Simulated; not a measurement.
# Sc8Al4Si: the cost of one run

Computed with an electronic-structure code (DFT PBE, scalar-relativistic, plane waves, PAW, unless a step's input says otherwise).

**1. The system as given**

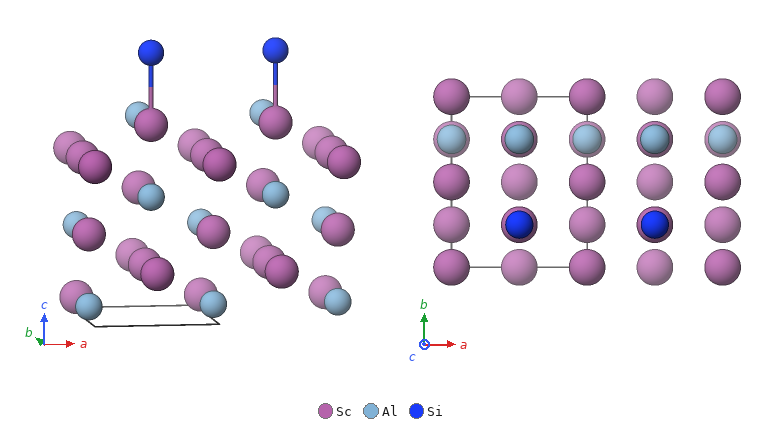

Start, viewed from the side (left, normal up) and from above (right); scandium pink, aluminium light blue, silicon blue; 2×1 surface cells, with atoms on the cell's edges repeated; the outline under the slab is one cell, and the vacuum is left out.

Structure file:

```cif
data_structure
_symmetry_space_group_name_H-M 'P 1'
_symmetry_Int_Tables_number 1
_cell_length_a 4.8926
_cell_length_b 6.1614
_cell_length_c 27.8819
_cell_angle_alpha 90.000
_cell_angle_beta 90.000
_cell_angle_gamma 90.000
_cell_volume 840.51
loop_
_atom_site_label
_atom_site_type_symbol
_atom_site_fract_x
_atom_site_fract_y
_atom_site_fract_z
_atom_site_occupancy
Sc1 Sc 0.00000 0.75000 0.32279 1
Al1 Al 0.00000 0.25000 0.32279 1
Sc2 Sc 0.50000 0.00000 0.37345 1
Sc3 Sc 0.50000 0.50000 0.37345 1
Sc4 Sc 0.00000 0.25000 0.42410 1
Al2 Al 0.00000 0.75000 0.42410 1
Sc5 Sc 0.50000 0.75000 0.47476 1
Al3 Al 0.50000 0.25000 0.47476 1
Sc6 Sc 0.00000 0.00000 0.52541 1
Sc7 Sc 0.00000 0.50000 0.52541 1
Sc8 Sc 0.50000 0.25000 0.57607 1
Al4 Al 0.50000 0.75000 0.57607 1
Si1 Si 0.50000 0.25000 0.67721 1
```

Slab cut from the bulk at the bulk's listed lattice constants, lower half held.

**2. Relaxing the atoms**

File input.yaml:

```yaml
crystal:
  lattice:
    - [4.8926114, 0.0, 0.0]
    - [0.0, 6.16142057, 0.0]
    - [0.0, 0.0, 27.8818763409]
  atoms:
    - { symbol: Sc, position: [0.0, 0.75, 0.3227903277] }
    - { symbol: Al, position: [0.0, 0.25, 0.3227903277] }
    - { symbol: Sc, position: [0.5, 0.0, 0.3734460045] }
    - { symbol: Sc, position: [0.5, 0.5, 0.3734460045] }
    - { symbol: Sc, position: [0.99999999, 0.25, 0.4241016814] }
    - { symbol: Al, position: [0.99999999, 0.75, 0.4241016814] }
    - { symbol: Sc, position: [0.5, 0.75, 0.4747573493] }
    - { symbol: Al, position: [0.5, 0.25, 0.4747573493] }
    - { symbol: Sc, position: [0.0, 0.0, 0.5254130261] }
    - { symbol: Sc, position: [0.0, 0.5, 0.5254130261] }
    - { symbol: Sc, position: [0.49999999, 0.25, 0.576068703] }
    - { symbol: Al, position: [0.49999999, 0.75, 0.576068703] }
    - { symbol: Si, position: [0.49999999, 0.25, 0.6772096723], spin: 2.0 }
basis:
  ecutwfc: 420.0
  fft_grid_basis: typed
kpoints:
  mp_grid: { grid: [5, 4, 1] }
hamiltonian:
  xc: pbe
  pseudopotentials: { kind: paw }
scf:
  occupations: { method: gaussian, width: 0.1 }
output:
  forces: true
  eigenvalues: true
  populations: true
efield:
  axis: 3
  dipole_correction: true
  ramp_width: 0.04
magnetization:
  spin_polarized: true
relax:
  adjacent_minimum: "off"
  f_tol: 0.04
  max_steps: 40
  constraints: [{ sites: [0, 1, 2, 3, 4, 5] }]
```

Launch:

```
> dft run input.yaml --threads 2 --pin off --max-ram 4423MiB --backend cpu --events-out ev --progress --plain --runs-dir out
```

**Question.** How long does this run take on 2 threads of Arm Neoverse N1, shared host, and how much memory does it need?

About 18 min, with a peak of 1.6 GiB.
